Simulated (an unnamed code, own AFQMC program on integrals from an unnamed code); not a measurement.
# C₂H₃ (doublet): quantum Monte Carlo beside coupled cluster as a free ligand, def2-TZVP, part 2 of 2

unnamed code, Gaussian basis, and an in-house AFQMC program on its integrals; all values are calculated; def2-TZVP, frozen cores.

### Step 13. CCSD(T) on UHF

File in.yaml:

```yaml
crystal:
  periodic: [false, false, false]
  atoms:
    - {symbol: C, position_ang: [0.424804, 1.162288, -1.075362]}
    - {symbol: C, position_ang: [0.634362, 0.468258, 0.016980]}
    - {symbol: H, position_ang: [-0.473815, 1.024322, -1.690092]}
    - {symbol: H, position_ang: [1.143166, 1.919407, -1.429080]}
    - {symbol: H, position_ang: [1.395583, 0.388224, 0.793654]}
basis:
  gaussian: {orbitals: def2-TZVP}
magnetization: {spin_polarized: true, initial_magnetization: 1}
correlation: {method: ccsd_t, electrons: outside_noble_gas, hamiltonian_folder: ham}
```

The run is started by

```
> dft run in.yaml --threads 2 --pin off --events-out ev --progress --plain --max-ram 34560MiB --backend cuda --devices 0, --max-vram 37GiB
```

Standard output (excerpt; [...] marks lines left out):

```text
Functional definition: HF
  name "HF"
  cite "Fock, Z. Phys. 61, 126 (1930) doi:10.1007/BF01340294"
  parent pbe
[...]
541 factors; integrals over basis functions are off by at most 1.2e-3 eV
[...]
mean field -2106.72510940 eV, -77.4207197807 hartree, gradient 2.8e-6 eV, S^2 0.952871; 1 other end points of the search recorded, 0 dependent functions left out
determinant -2106.72510940 eV, -77.4207197807 hartree, with singles and doubles -2115.25230976 eV, -77.7340886142 hartree
determinant -2103.73763463 eV, -77.3109321081 hartree, with singles and doubles -2112.02335717 eV, -77.6154267951 hartree
2 core orbitals not correlated: weight in the atoms' cores, before any rotation towards them, 1.000 or more for the frozen orbitals, at most 0.000 for the correlated occupied ones
reference -2106.72510940 eV, -77.4207197807 hartree; 6, 5 occupied and 72, 73 virtual orbitals, 541 factors
second order -7.51432239 eV of doubles, -0.00000000 eV of singles
cycle   1  -8.44754945 eV  change   -5.8e-1 eV  update   2.2e-2
[...]
cycle  10  -8.48064323 eV  change   -2.6e-6 eV  update   9.1e-6
perturbative correction -0.36068597 eV, -0.0132549651 hartree
Total energy: -2115.56643860 eV, -77.7456326362 hartree
```

It took 2.5 s on 1 × NVIDIA H100 80GB HBM3 with 2 threads of AMD EPYC 7R13 (Zen 3), shared host; peak host memory 1.7 GiB.

From the report: ⟨S²⟩ of the determinant 0.953 (pure doublet: 0.75); correlation -8.8413 eV; T1 0.044; largest double amplitude 0.11.

This run also writes the integrals to the folder ham.

### Step 14. CCSDT(Q) on UHF

Edit in.yaml of step 13 so:

```diff
@@ -11,2 +11,2 @@
 magnetization: {spin_polarized: true, initial_magnetization: 1}
-correlation: {method: ccsd_t, electrons: outside_noble_gas, hamiltonian_folder: ham}
+correlation: {method: ccsdt_q, electrons: outside_noble_gas}
```

Same command.

Standard output (excerpt; [...] marks lines left out):

```text
Functional definition: HF
  name "HF"
  cite "Fock, Z. Phys. 61, 126 (1930) doi:10.1007/BF01340294"
  parent pbe
[...]
1089 factors; integrals over basis functions are off by at most 1.7e-7 eV
[...]
mean field -2106.72511136 eV, -77.4207198529 hartree, gradient 2.8e-6 eV, S^2 0.952871; 1 other end points of the search recorded, 0 dependent functions left out
determinant -2106.72511136 eV, -77.4207198529 hartree, with singles and doubles -2115.25233345 eV, -77.7340894849 hartree
determinant -2103.73763499 eV, -77.3109321212 hartree, with singles and doubles -2112.02338522 eV, -77.6154278260 hartree
2 core orbitals not correlated: weight in the atoms' cores, before any rotation towards them, 1.000 or more for the frozen orbitals, at most 0.000 for the correlated occupied ones
reference -2106.72511136 eV, -77.4207198529 hartree; 6, 5 occupied and 72, 73 virtual orbitals, 1089 factors
second order -7.51435008 eV of doubles, -0.00000000 eV of singles
cycle   1  -8.00275283 eV  change   -4.9e-1 eV  update   9.0e-2
[...]
cycle  19  -8.87603872 eV  change    7.6e-8 eV  update   2.1e-7
perturbative correction -0.01945522 eV, -0.0007149661 hartree
Total energy: -2115.62060530 eV, -77.7476232256 hartree
```

Wall time 8 s (1 × NVIDIA H100 80GB HBM3 with 2 threads of AMD EPYC 7R13 (Zen 3), shared host); peak host memory 1.7 GiB.

From the report: ⟨S²⟩ of the determinant 0.953 (pure doublet: 0.75); correlation -8.8955 eV; T1 0.048; largest double amplitude 0.12.

### Step 15. CCSD(T) on UHF

Edit in.yaml of step 14 so:

```diff
@@ -9,4 +9,4 @@
 basis:
-  gaussian: {orbitals: def2-TZVP}
+  gaussian: {orbitals: def2-TZVPP}
 magnetization: {spin_polarized: true, initial_magnetization: 1}
-correlation: {method: ccsdt_q, electrons: outside_noble_gas}
+correlation: {method: ccsd_t, electrons: outside_noble_gas}
```

The command is unchanged.

Standard output (excerpt; [...] marks lines left out):

```text
Functional definition: HF
  name "HF"
  cite "Fock, Z. Phys. 61, 126 (1930) doi:10.1007/BF01340294"
  parent pbe
[...]
610 factors; integrals over basis functions are off by at most 8.7e-4 eV
[...]
mean field -2106.75231571 eV, -77.4217195944 hartree, gradient 3.4e-6 eV, S^2 0.952892; 1 other end points of the search recorded, 0 dependent functions left out
determinant -2106.75231571 eV, -77.4217195944 hartree, with singles and doubles -2115.49395635 eV, -77.7429689627 hartree
determinant -2103.76629279 eV, -77.3119852762 hartree, with singles and doubles -2112.27549970 eV, -77.6246928621 hartree
2 core orbitals not correlated: weight in the atoms' cores, before any rotation towards them, 1.000 or more for the frozen orbitals, at most 0.000 for the correlated occupied ones
reference -2106.75231571 eV, -77.4217195944 hartree; 6, 5 occupied and 96, 97 virtual orbitals, 610 factors
second order -7.71858210 eV of doubles, -0.00000000 eV of singles
cycle   1  -8.61873820 eV  change   -7.0e-1 eV  update   2.3e-2
[...]
cycle  10  -8.65352416 eV  change   -4.7e-6 eV  update   9.3e-6
perturbative correction -0.37159701 eV, -0.0136559382 hartree
Total energy: -2115.77743688 eV, -77.7533866798 hartree
```

It took 2.4 s on 1 × NVIDIA H100 80GB HBM3 with 2 threads of AMD EPYC 7R13 (Zen 3), shared host; peak host memory 1.7 GiB.

From the report: ⟨S²⟩ of the determinant 0.953 (pure doublet: 0.75); correlation -9.0251 eV; T1 0.044; largest double amplitude 0.11.

### Step 16. CCSD(T) on UHF

Edit in.yaml of step 15 so:

```diff
@@ -9,3 +9,3 @@
 basis:
-  gaussian: {orbitals: def2-TZVPP}
+  gaussian: {orbitals: "def2-QZVPP.json"}
 magnetization: {spin_polarized: true, initial_magnetization: 1}
```

Same command.

Standard output (excerpt; [...] marks lines left out):

```text
Functional definition: HF
  name "HF"
  cite "Fock, Z. Phys. 61, 126 (1930) doi:10.1007/BF01340294"
  parent pbe
[...]
1211 factors; integrals over basis functions are off by at most 7.1e-4 eV
[...]
mean field -2106.84667478 eV, -77.4251872260 hartree, gradient 1.3e-6 eV, S^2 0.951925; 1 other end points of the search recorded, 0 dependent functions left out
determinant -2106.84667478 eV, -77.4251872260 hartree, with singles and doubles -2116.11971944 eV, -77.7659653318 hartree
determinant -2103.87480126 eV, -77.3159728889 hartree, with singles and doubles -2112.93037728 eV, -77.6487591694 hartree
2 core orbitals not correlated: weight in the atoms' cores, before any rotation towards them, 1.000 or more for the frozen orbitals, at most 0.000 for the correlated occupied ones
reference -2106.84667478 eV, -77.4251872260 hartree; 6, 5 occupied and 196, 197 virtual orbitals, 1211 factors
second order -8.24399176 eV of doubles, -0.00000000 eV of singles
cycle   1  -9.03270193 eV  change   -9.1e-1 eV  update   2.4e-2
[...]
cycle  10  -9.07892071 eV  change   -2.4e-6 eV  update   1.0e-5
perturbative correction -0.40911691 eV, -0.0150347692 hartree
Total energy: -2116.33471239 eV, -77.7738661773 hartree
```

Wall time 3.8 s (1 × NVIDIA H100 80GB HBM3 with 2 threads of AMD EPYC 7R13 (Zen 3), shared host); peak host memory 1.7 GiB.

From the report: ⟨S²⟩ of the determinant 0.952 (pure doublet: 0.75); correlation -9.4880 eV; T1 0.044; largest double amplitude 0.08.

### Step 17. Phaseless AFQMC, CISD trial on UHF

It reads the integrals that the CCSD(T) run on this determinant wrote.

The run is started by

```
> afqmc ham --method phaseless --trial cisd --walkers 2200 --populations 20 --least-time 60 --time-step 0.005 --steps-per-block 50 --equilibration-blocks 56 --max-blocks 4000 --target-error 0.0002 --factor-cut 1e-05 --start spin_pure --seed 1543 --release-times 0.24,0.51,0.99,1.62,2.4 --release-step 0.03 --release-every 3 --taylor-order 6
```

Standard output:

```text
orbitals 78  electrons 6 5  factors 541 of 541
reference energy -77.42071978 Eh
CCSD correlation -0.31165807 Eh in 12 cycles, weight of the determinant in the CISD state 0.8447
energy of the start -77.717351 Eh
 block  time / (1/Eh)  mean weight  energy / Eh
     1     0.250  0.9999  -77.724692
     2     0.500  0.9995  -77.732414
     3     0.750  0.9997  -77.736928
     4     1.000  1.0005  -77.741188
     5     1.250  1.0001  -77.743783
     6     1.500  1.0003  -77.744605
     7     1.750  0.9996  -77.744797
     8     2.000  1.0001  -77.745339
     9     2.250  1.0004  -77.744932
    10     2.500  1.0002  -77.743847
    13     3.250  1.0003  -77.746373
    16     4.000  0.9997  -77.746965
    19     4.750  1.0003  -77.746932
    22     5.500  1.0003  -77.748595
    25     6.250  1.0002  -77.747118
    28     7.000  1.0000  -77.745740
    31     7.750  1.0002  -77.747460
    34     8.500  1.0003  -77.748483
    37     9.250  1.0003  -77.745115
    40    10.000  0.9999  -77.748126
    43    10.750  0.9997  -77.749096
    46    11.500  1.0000  -77.748847
    49    12.250  0.9996  -77.745832
    52    13.000  1.0002  -77.747248
    55    13.750  1.0000  -77.746464
    58    14.500  0.9999  -77.747163
    61    15.250  0.9999  -77.745173
    64    16.000  1.0000  -77.747999
    67    16.750  1.0001  -77.745449
    70    17.500  1.0005  -77.747543
    73    18.250  1.0002  -77.748307
    76    19.000  0.9996  -77.746739
    79    19.750  0.9999  -77.745966
    82    20.500  0.9999  -77.747388
    85    21.250  0.9998  -77.746403
    88    22.000  1.0003  -77.748437
    91    22.750  0.9998  -77.747113
    94    23.500  1.0000  -77.746672
    97    24.250  1.0001  -77.747163
   100    25.000  1.0004  -77.747704
   103    25.750  0.9996  -77.745497
   106    26.500  0.9999  -77.746725
   109    27.250  0.9998  -77.745891
   112    28.000  0.9998  -77.747831
   115    28.750  1.0000  -77.749447
   118    29.500  0.9999  -77.749345
   121    30.250  0.9997  -77.747300
   124    31.000  1.0001  -77.748202
   127    31.750  1.0001  -77.746918
   130    32.500  1.0001  -77.748323
   133    33.250  1.0004  -77.746219
   136    34.000  0.9999  -77.746684
error from the spread of 20 populations
released: time / (1/Eh)  energy / Eh  error  mean overlap
  0.24  -77.747367  0.000149  0.9985
  0.51  -77.747300  0.000155  1.0002
  0.99  -77.747291  0.000184  1.0003
  1.62  -77.747524  0.000211  0.9940
  2.40  -77.747961  0.000312  0.9734
energy -77.747194 +/- 0.000182 Eh
```

Energy -2115.6089 ± 0.0049 eV. Caveats: constraint bias not in the error.

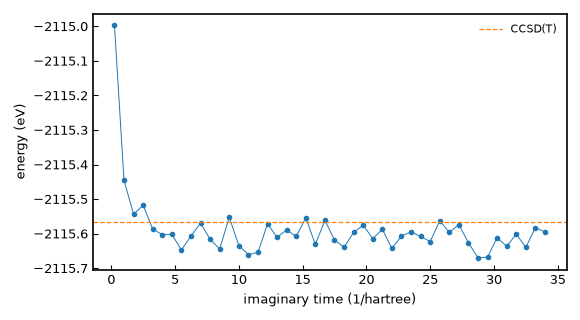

Block energies along the walk.

### Step 18. Phaseless AFQMC, single-determinant trial on UHF

It reads the integrals that the CCSD(T) run on this determinant wrote.

The run is started by

```
> afqmc ham --method phaseless --trial hf --walkers 2200 --populations 20 --least-time 40 --time-step 0.005 --steps-per-block 20 --equilibration-blocks 224 --max-blocks 4000 --target-error 0.001 --factor-cut 1e-05 --start spin_pure --seed 7317 --taylor-order 6
```

Standard output:

```text
orbitals 78  electrons 6 5  factors 541 of 541
reference energy -77.42071978 Eh
CCSD correlation -0.31165807 Eh in 12 cycles, weight of the determinant in the CISD state 0.8447
energy of the start -77.427208 Eh
 block  time / (1/Eh)  mean weight  energy / Eh
     1     0.100  1.0014  -77.511733
     2     0.200  1.0020  -77.572648
     3     0.300  1.0021  -77.612899
     4     0.400  1.0023  -77.637278
     5     0.500  1.0017  -77.659203
     6     0.600  1.0018  -77.677736
     7     0.700  1.0009  -77.690957
     8     0.800  1.0010  -77.702674
     9     0.900  1.0006  -77.711238
    10     1.000  1.0003  -77.716707
    19     1.900  1.0001  -77.745088
    28     2.800  1.0007  -77.737713
    37     3.700  1.0000  -77.746402
    46     4.600  0.9993  -77.756263
    55     5.500  0.9997  -77.744411
    64     6.400  0.9991  -77.753235
    73     7.300  1.0001  -77.749206
    82     8.200  0.9998  -77.748852
    91     9.100  0.9994  -77.740762
   100    10.000  1.0000  -77.747983
   109    10.900  0.9997  -77.754224
   118    11.800  1.0003  -77.750623
   127    12.700  0.9999  -77.757019
   136    13.600  0.9999  -77.744703
   145    14.500  0.9993  -77.747769
   154    15.400  0.9994  -77.755695
   163    16.300  1.0007  -77.742609
   172    17.200  1.0006  -77.744710
   181    18.100  0.9999  -77.744726
   190    19.000  0.9992  -77.744345
   199    19.900  0.9999  -77.748760
   208    20.800  1.0000  -77.754926
   217    21.700  0.9999  -77.744636
   226    22.600  1.0003  -77.751401
   235    23.500  0.9997  -77.744060
   244    24.400  1.0001  -77.746905
   253    25.300  1.0000  -77.740132
   262    26.200  1.0001  -77.746323
   271    27.100  1.0002  -77.742416
   280    28.000  1.0003  -77.746579
   289    28.900  1.0002  -77.741627
   298    29.800  1.0001  -77.738758
   307    30.700  0.9996  -77.750076
   316    31.600  0.9998  -77.742496
   325    32.500  1.0003  -77.756814
   334    33.400  1.0001  -77.740954
   343    34.300  1.0004  -77.753095
   352    35.200  0.9998  -77.746181
   361    36.100  1.0000  -77.750887
error from the spread of 20 populations
energy -77.747702 +/- 0.000918 Eh
```

Energy -2115.6228 ± 0.0250 eV. Caveats: constraint bias not in the error.

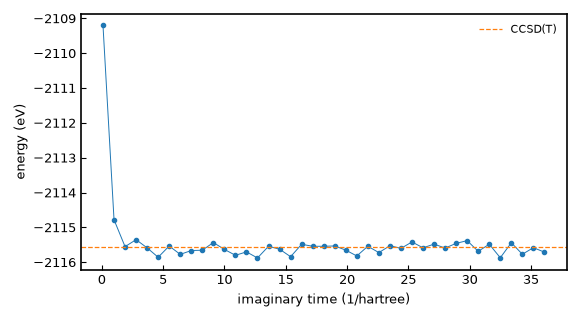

Block energies along the walk.

### Step 19. Free-projection AFQMC, CISD trial on UHF

It reads the integrals that the CCSD(T) run on this determinant wrote.

The run is started by

```
> afqmc ham --method free --trial cisd --walkers 2200 --time-step 0.03 --max-blocks 4000 --target-error 0.0004 --factor-cut 1e-05 --seed 4971 --times 0,0.21,0.42,0.81,1.2,1.8,2.4,3 --taylor-order 8
```

Standard output:

```text
orbitals 78  electrons 6 5  factors 541 of 541
reference energy -77.42071978 Eh
CCSD correlation -0.31165807 Eh in 12 cycles, weight of the determinant in the CISD state 0.8447
repeat  energy at the last time / Eh  error
    10  -77.748083  0.000404
    20  -77.747143  0.000423
    30  -77.747263  0.000306
time / (1/Eh)  energy / Eh  error  mean overlap
  0.00  -77.732410  0.000073  1.1841
  0.21  -77.740628  0.000095  1.1821
  0.42  -77.743784  0.000095  1.1804
  0.81  -77.745827  0.000122  1.1823
  1.20  -77.746435  0.000133  1.1870
  1.80  -77.747074  0.000208  1.1877
  2.40  -77.747139  0.000291  1.1895
  3.00  -77.747274  0.000297  1.1962
energy -77.747274 +/- 0.000297 Eh
```

Energy -2115.6111 ± 0.0081 eV. Caveats: remainder of the start not in the error; start is not spin pure.

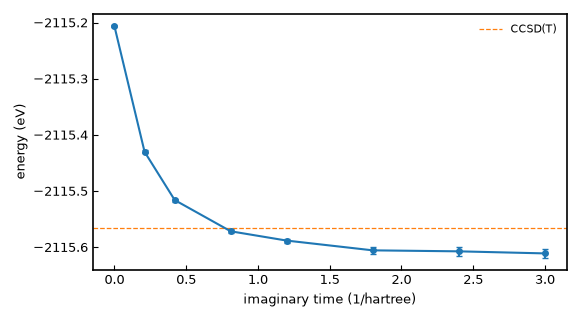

Energy against projection time, with error bars.

### Step 20. All levels side by side

On the ROHF determinant, counted from CCSDT(Q) (a yardstick, not exact):

```tsv
level	energy (eV)	from CCSDT(Q) (kcal/mol)	statistical error (kcal/mol)
HF	-2106.5013	+210.26	
MP2	-2114.4728	+26.43	
CCSD	-2115.2096	+9.44	
CCSD(T)	-2115.5799	+0.90	
CCSDT(Q)	-2115.6188	0.00	
Phaseless AFQMC, CISD trial, step 0.005, 2200 walkers	-2115.6075	+0.26	0.11
Phaseless AFQMC, single-determinant trial, step 0.005, 2200 walkers	-2115.6386	-0.46	0.61
Free-projection AFQMC, CISD trial, step 0.03, 2200 walkers	-2115.6221	-0.08	0.17
```

On the UHF determinant, counted from CCSDT(Q) (a yardstick, not exact):

```tsv
level	energy (eV)	from CCSDT(Q) (kcal/mol)	statistical error (kcal/mol)
HF	-2106.7251	+205.14	
MP2	-2114.2394	+31.85	
CCSD	-2115.2058	+9.57	
CCSD(T)	-2115.5664	+1.25	
CCSDT(Q)	-2115.6206	0.00	
Phaseless AFQMC, CISD trial, step 0.005, 2200 walkers	-2115.6089	+0.27	0.11
Phaseless AFQMC, single-determinant trial, step 0.005, 2200 walkers	-2115.6228	-0.05	0.58
Free-projection AFQMC, CISD trial, step 0.03, 2200 walkers	-2115.6111	+0.22	0.19
```

The functionals' totals stand on their own zeros and serve differences with other points: PBE -2117.584 eV; r2SCAN -2119.275 eV; PBE0 -2117.845 eV; B3LYP -2120.769 eV; wB97M-V -2119.330 eV; B2PLYP -2118.481 eV.

### Step 21. What came out

What follows sums up all 2 parts.

| quantity | value |
| --- | --- |
| CCSD(T) on ROHF from CCSDT(Q) | +0.90 kcal/mol |
| Phaseless AFQMC, CISD trial on ROHF from CCSDT(Q) | +0.26 ± 0.11 kcal/mol |
| Phaseless AFQMC, single-determinant trial on ROHF from CCSDT(Q) | -0.46 ± 0.61 kcal/mol |
| Free-projection AFQMC, CISD trial on ROHF from CCSDT(Q) | -0.08 ± 0.17 kcal/mol |
| CCSD(T) on UHF from CCSDT(Q) | +1.25 kcal/mol |
| Phaseless AFQMC, CISD trial on UHF from CCSDT(Q) | +0.27 ± 0.11 kcal/mol |
| Phaseless AFQMC, single-determinant trial on UHF from CCSDT(Q) | -0.05 ± 0.58 kcal/mol |
| Free-projection AFQMC, CISD trial on UHF from CCSDT(Q) | +0.22 ± 0.19 kcal/mol |

In words: On ROHF the phaseless walk with the CISD trial lies +0.26 kcal/mol from CCSDT(Q), within three error bars. Free projection has no constraint; at the last time it gives -0.08 ± 0.17 kcal/mol. On UHF the phaseless walk with the CISD trial lies +0.27 kcal/mol from CCSDT(Q), within three error bars. Free projection has no constraint; at the last time it gives +0.22 ± 0.19 kcal/mol, and from a start that isn't spin pure other spins can mix in. Error bars are statistical and leave out the constraint, the time step and what remains of the start.
